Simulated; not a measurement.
# Preparing AlN (P6_3mc) as a host crystal, part 3 of 3

Aim: the runs on the perfect crystal AlN (P6_3mc) that a defect calculation needs first.

Plane-wave PAW DFT, PBEsol; relaxation of the host's cell and atoms; PAW set soft_1 (the session's first sound run).

So far. Step 3 (Dielectric tensors of the host): The principal values of the electronic dielectric tensor are 4.50, 4.50 and 4.73. The principal values of the static dielectric tensor are 8.20, 8.20 and 9.74.

## Step 7: Defect free supercell at the zone centre

Level of this step: plane-wave PAW DFT, PBEsol; single point of the defect-free host, a test of the k-point sampling; PAW set soft_1.

System of this step: AlN (P6_3mc). The cell holds 128 atoms: 64 Al and 64 N. Its edges and angles: a = 14.686 Å, b = 14.686 Å, c = 11.753 Å, α = 125.1°, β = 125.1°, γ = 94.5°.

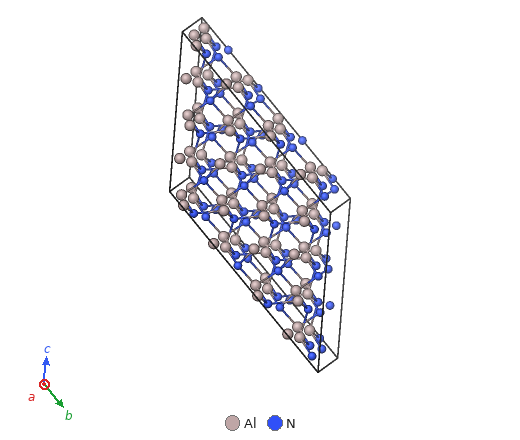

The cell of this step (aluminium light grey, nitrogen blue). Bonds to atoms that aren't drawn are left out. Some periodic images of atoms are drawn too.

pristine.sampling_gamma/input.yaml

```yaml
crystal:
  lattice:
    - [-9.3408221251, 5.3929260535, 9.9673535922]
    - [9.3408221251, -5.3929260535, 9.9673535922]
    - [3.1136073087, 5.3929261684, -9.9673535922]
  atoms:
    - { symbol: Al, position: [0.2080918742, 0.0414252076, 0.0] }
    - { symbol: Al, position: [0.2080918742, 0.2914252076, 0.25] }
    - { symbol: Al, position: [0.4580918742, 0.0414252076, 0.25] }
    - { symbol: Al, position: [0.4580918742, 0.2914252076, 0.0] }
    - { symbol: Al, position: [0.1664252076, 0.0830918742, 0.25] }
    - { symbol: Al, position: [0.1664252076, 0.3330918742, 0.0] }
    - { symbol: Al, position: [0.4164252076, 0.0830918742, 0.0] }
    - { symbol: Al, position: [0.4164252076, 0.3330918742, 0.25] }
    - { symbol: "N", position: [0.0535747924, 0.1369081258, 0.25] }
    - { symbol: "N", position: [0.0535747924, 0.3869081258, 0.0] }
    - { symbol: "N", position: [0.3035747924, 0.1369081258, 0.0] }
    - { symbol: "N", position: [0.3035747924, 0.3869081258, 0.25] }
    - { symbol: "N", position: [0.0119081258, 0.1785747924, 0.0] }
    - { symbol: "N", position: [0.0119081258, 0.4285747924, 0.25] }
    - { symbol: "N", position: [0.2619081258, 0.1785747924, 0.25] }
    - { symbol: "N", position: [0.2619081258, 0.4285747924, 0.0] }
    - { symbol: Al, position: [0.2080918742, 0.0414252076, 0.5] }
    - { symbol: Al, position: [0.2080918742, 0.2914252076, 0.75] }
    - { symbol: Al, position: [0.4580918742, 0.0414252076, 0.75] }
    - { symbol: Al, position: [0.4580918742, 0.2914252076, 0.5] }
    - { symbol: Al, position: [0.1664252076, 0.0830918742, 0.75] }
    - { symbol: Al, position: [0.1664252076, 0.3330918742, 0.5] }
    - { symbol: Al, position: [0.4164252076, 0.0830918742, 0.5] }
    - { symbol: Al, position: [0.4164252076, 0.3330918742, 0.75] }
    - { symbol: "N", position: [0.0535747924, 0.1369081258, 0.75] }
    - { symbol: "N", position: [0.0535747924, 0.3869081258, 0.5] }
    - { symbol: "N", position: [0.3035747924, 0.1369081258, 0.5] }
    - { symbol: "N", position: [0.3035747924, 0.3869081258, 0.75] }
    - { symbol: "N", position: [0.0119081258, 0.1785747924, 0.5] }
    - { symbol: "N", position: [0.0119081258, 0.4285747924, 0.75] }
    - { symbol: "N", position: [0.2619081258, 0.1785747924, 0.75] }
    - { symbol: "N", position: [0.2619081258, 0.4285747924, 0.5] }
    - { symbol: Al, position: [0.2080918742, 0.5414252076, 0.0] }
    - { symbol: Al, position: [0.2080918742, 0.7914252076, 0.25] }
    - { symbol: Al, position: [0.4580918742, 0.5414252076, 0.25] }
    - { symbol: Al, position: [0.4580918742, 0.7914252076, 0.0] }
    - { symbol: Al, position: [0.1664252076, 0.5830918742, 0.25] }
    - { symbol: Al, position: [0.1664252076, 0.8330918742, 0.0] }
    - { symbol: Al, position: [0.4164252076, 0.5830918742, 0.0] }
    - { symbol: Al, position: [0.4164252076, 0.8330918742, 0.25] }
    - { symbol: "N", position: [0.0535747924, 0.6369081258, 0.25] }
    - { symbol: "N", position: [0.0535747924, 0.8869081258, 0.0] }
    - { symbol: "N", position: [0.3035747924, 0.6369081258, 0.0] }
    - { symbol: "N", position: [0.3035747924, 0.8869081258, 0.25] }
    - { symbol: "N", position: [0.0119081258, 0.6785747924, 0.0] }
    - { symbol: "N", position: [0.0119081258, 0.9285747924, 0.25] }
    - { symbol: "N", position: [0.2619081258, 0.6785747924, 0.25] }
    - { symbol: "N", position: [0.2619081258, 0.9285747924, 0.0] }
    - { symbol: Al, position: [0.2080918742, 0.5414252076, 0.5] }
    - { symbol: Al, position: [0.2080918742, 0.7914252076, 0.75] }
    - { symbol: Al, position: [0.4580918742, 0.5414252076, 0.75] }
    - { symbol: Al, position: [0.4580918742, 0.7914252076, 0.5] }
    - { symbol: Al, position: [0.1664252076, 0.5830918742, 0.75] }
    - { symbol: Al, position: [0.1664252076, 0.8330918742, 0.5] }
    - { symbol: Al, position: [0.4164252076, 0.5830918742, 0.5] }
    - { symbol: Al, position: [0.4164252076, 0.8330918742, 0.75] }
    - { symbol: "N", position: [0.0535747924, 0.6369081258, 0.75] }
    - { symbol: "N", position: [0.0535747924, 0.8869081258, 0.5] }
    - { symbol: "N", position: [0.3035747924, 0.6369081258, 0.5] }
    - { symbol: "N", position: [0.3035747924, 0.8869081258, 0.75] }
    - { symbol: "N", position: [0.0119081258, 0.6785747924, 0.5] }
    - { symbol: "N", position: [0.0119081258, 0.9285747924, 0.75] }
    - { symbol: "N", position: [0.2619081258, 0.6785747924, 0.75] }
    - { symbol: "N", position: [0.2619081258, 0.9285747924, 0.5] }
    - { symbol: Al, position: [0.7080918742, 0.0414252076, 0.0] }
    - { symbol: Al, position: [0.7080918742, 0.2914252076, 0.25] }
    - { symbol: Al, position: [0.9580918742, 0.0414252076, 0.25] }
    - { symbol: Al, position: [0.9580918742, 0.2914252076, 0.0] }
    - { symbol: Al, position: [0.6664252076, 0.0830918742, 0.25] }
    - { symbol: Al, position: [0.6664252076, 0.3330918742, 0.0] }
    - { symbol: Al, position: [0.9164252076, 0.0830918742, 0.0] }
    - { symbol: Al, position: [0.9164252076, 0.3330918742, 0.25] }
    - { symbol: "N", position: [0.5535747924, 0.1369081258, 0.25] }
    - { symbol: "N", position: [0.5535747924, 0.3869081258, 0.0] }
    - { symbol: "N", position: [0.8035747924, 0.1369081258, 0.0] }
    - { symbol: "N", position: [0.8035747924, 0.3869081258, 0.25] }
    - { symbol: "N", position: [0.5119081258, 0.1785747924, 0.0] }
    - { symbol: "N", position: [0.5119081258, 0.4285747924, 0.25] }
    - { symbol: "N", position: [0.7619081258, 0.1785747924, 0.25] }
    - { symbol: "N", position: [0.7619081258, 0.4285747924, 0.0] }
    - { symbol: Al, position: [0.7080918742, 0.0414252076, 0.5] }
    - { symbol: Al, position: [0.7080918742, 0.2914252076, 0.75] }
    - { symbol: Al, position: [0.9580918742, 0.0414252076, 0.75] }
    - { symbol: Al, position: [0.9580918742, 0.2914252076, 0.5] }
    - { symbol: Al, position: [0.6664252076, 0.0830918742, 0.75] }
    - { symbol: Al, position: [0.6664252076, 0.3330918742, 0.5] }
    - { symbol: Al, position: [0.9164252076, 0.0830918742, 0.5] }
    - { symbol: Al, position: [0.9164252076, 0.3330918742, 0.75] }
    - { symbol: "N", position: [0.5535747924, 0.1369081258, 0.75] }
    - { symbol: "N", position: [0.5535747924, 0.3869081258, 0.5] }
    - { symbol: "N", position: [0.8035747924, 0.1369081258, 0.5] }
    - { symbol: "N", position: [0.8035747924, 0.3869081258, 0.75] }
    - { symbol: "N", position: [0.5119081258, 0.1785747924, 0.5] }
    - { symbol: "N", position: [0.5119081258, 0.4285747924, 0.75] }
    - { symbol: "N", position: [0.7619081258, 0.1785747924, 0.75] }
    - { symbol: "N", position: [0.7619081258, 0.4285747924, 0.5] }
    - { symbol: Al, position: [0.7080918742, 0.5414252076, 0.0] }
    - { symbol: Al, position: [0.7080918742, 0.7914252076, 0.25] }
    - { symbol: Al, position: [0.9580918742, 0.5414252076, 0.25] }
    - { symbol: Al, position: [0.9580918742, 0.7914252076, 0.0] }
    - { symbol: Al, position: [0.6664252076, 0.5830918742, 0.25] }
    - { symbol: Al, position: [0.6664252076, 0.8330918742, 0.0] }
    - { symbol: Al, position: [0.9164252076, 0.5830918742, 0.0] }
    - { symbol: Al, position: [0.9164252076, 0.8330918742, 0.25] }
    - { symbol: "N", position: [0.5535747924, 0.6369081258, 0.25] }
    - { symbol: "N", position: [0.5535747924, 0.8869081258, 0.0] }
    - { symbol: "N", position: [0.8035747924, 0.6369081258, 0.0] }
    - { symbol: "N", position: [0.8035747924, 0.8869081258, 0.25] }
    - { symbol: "N", position: [0.5119081258, 0.6785747924, 0.0] }
    - { symbol: "N", position: [0.5119081258, 0.9285747924, 0.25] }
    - { symbol: "N", position: [0.7619081258, 0.6785747924, 0.25] }
    - { symbol: "N", position: [0.7619081258, 0.9285747924, 0.0] }
    - { symbol: Al, position: [0.7080918742, 0.5414252076, 0.5] }
    - { symbol: Al, position: [0.7080918742, 0.7914252076, 0.75] }
    - { symbol: Al, position: [0.9580918742, 0.5414252076, 0.75] }
    - { symbol: Al, position: [0.9580918742, 0.7914252076, 0.5] }
    - { symbol: Al, position: [0.6664252076, 0.5830918742, 0.75] }
    - { symbol: Al, position: [0.6664252076, 0.8330918742, 0.5] }
    - { symbol: Al, position: [0.9164252076, 0.5830918742, 0.5] }
    - { symbol: Al, position: [0.9164252076, 0.8330918742, 0.75] }
    - { symbol: "N", position: [0.5535747924, 0.6369081258, 0.75] }
    - { symbol: "N", position: [0.5535747924, 0.8869081258, 0.5] }
    - { symbol: "N", position: [0.8035747924, 0.6369081258, 0.5] }
    - { symbol: "N", position: [0.8035747924, 0.8869081258, 0.75] }
    - { symbol: "N", position: [0.5119081258, 0.6785747924, 0.5] }
    - { symbol: "N", position: [0.5119081258, 0.9285747924, 0.75] }
    - { symbol: "N", position: [0.7619081258, 0.6785747924, 0.75] }
    - { symbol: "N", position: [0.7619081258, 0.9285747924, 0.5] }
basis:
  ecutwfc: 420
  xc_grid: 2
hamiltonian:
  xc: pbesol
  pseudopotentials: { kind: paw, paw: { folder: soft_1 }, xc_functional: pbe }
kpoints:
  mp_grid: { grid: [1, 1, 1] }
scf:
  occupations: { method: fermi_dirac, width: 0.01 }
  max_iter: 100
  lower_state_search: "off"
checkpoint:
  write: "../pristine.sampling_gamma.run"
  compress: false
  write_wavefunctions: false
  write_every: 100000
```

On the command line:

```sh
$ dft run input.yaml --threads 32 --pin off --max-ram 84787MiB --backend cuda --events-out ev --progress --plain --runs-dir out --max-vram 78GiB
```

Numbers of over 12 decimals in the logs are rounded to 6 here.

Log:

```text
[...]
GPU FFT provider: cuFFT
GPU libraries: cuBLAS 13.8.1, cuFFT 12.4.0, cuSOLVER 12.3.2
[...]
Crystal: 128 atoms, lattice volume = 1338.931 Å³
Basis set: ecut = 420 eV, 26161 PW (Γ), exchange–correlation on 200×200×160 points (8 copies of the dense FFT grid, shifted against one another)
Bands: 384, of which v1, the nominal top of the filled ones, is band 256 counted from 1 (255 counted from 0)
Symmetry: 128 space group operations
[...]
k-points: 1
[...]
GPU buffer pool allocated for 800000 grid points (all kernels)
[...]
SCF iter   1: F=—  HF=-58067.939396 eV  |Δ(HF+E_count)|=         —  Δρ=1.31e-1  dr2=2.81e2  Hψ=1704
[...]
SCF iter   5: F=—  HF=-57980.540955 eV  |Δ(HF+E_count)|=   1.43e-2  Δρ=2.73e-4  dr2=9.45e-4  Hψ=462
automatic band count: iteration 5 solves 297 bands in place of 384: the levels show a gap, and the empty bands left out lie too high to hold charge; the band table lists the bands solved (type scf.n_extra_bands for more)
SCF iter   6: F=—  HF=-57980.541578 eV  |Δ(HF+E_count)|=   6.22e-4  Δρ=3.49e-5  dr2=1.52e-5  Hψ=486
[...]
SCF iter   8: F=-57980.541176 eV  HF=-57980.541176 eV  |Δ(HF+E_count)|=   1.98e-8  Δρ=4.14e-7  dr2=1.81e-9  Hψ=557
SCF 1 converged in 8 iterations: F = -57980.541176 eV  dr2 = 1.81e-9
[...]
SCF converged after 8 iterations
Free energy (F): -57980.541176 eV
[...]
Internal energy: -57980.541176 eV  (E = F + TS)
E sigma→0 (E₀):  -57980.541176 eV
Fermi energy:    9.092447 eV
[...]
```

Run time: 1.4 s. Hardware: 1 × NVIDIA GB200 with 32 threads of Arm Neoverse V2, shared host; peak memory 1 GiB.

## Step 8: What came out

| Quantity | Value |
| --- | --- |
| primitive cell vectors, lengths | 3.114, 3.114, 4.984 Å |
| electronic dielectric constant | principal values (4.50, 4.50, 4.73) |
| static dielectric constant | principal values (8.20, 8.20, 9.74) |
| gap on the k-mesh of the response run (PBEsol) | 4.10 eV |
| supercell relaxed in its symmetry less the displaced and relaxed one | 0.000 eV |
| energy an atom at the zone centre alone less that on the dense mesh | 0.008 eV |

**Reading.** Step 5: The energy fell by 4.805 eV from the randomly displaced start; the atoms end within 0.005 Å of the sites as typed, once the mean shift is taken out. The displaced cell ends within 0.01 eV of the symmetric one relaxed in its symmetry, so no lower structure shows in this supercell. The k-mesh can miss the band edges, so this gap is an upper bound at this level. All at zero temperature.

[Logs are printed without paths, hosts, clocks, repeated set-up lines and the standing remarks that a program may print on its own settings, such as how far it seeks lower states.]

[Hosts, paths, dates, database ids (printed as entryN), source tags and the programs' standing remarks are cut or masked in the printed files.]

[Runs of the host that timed out are not shown.]

[For some hosts the program warned that the k-mesh of the response run may be too coarse for force constants and the static dielectric constant; such warnings are not always shown.]
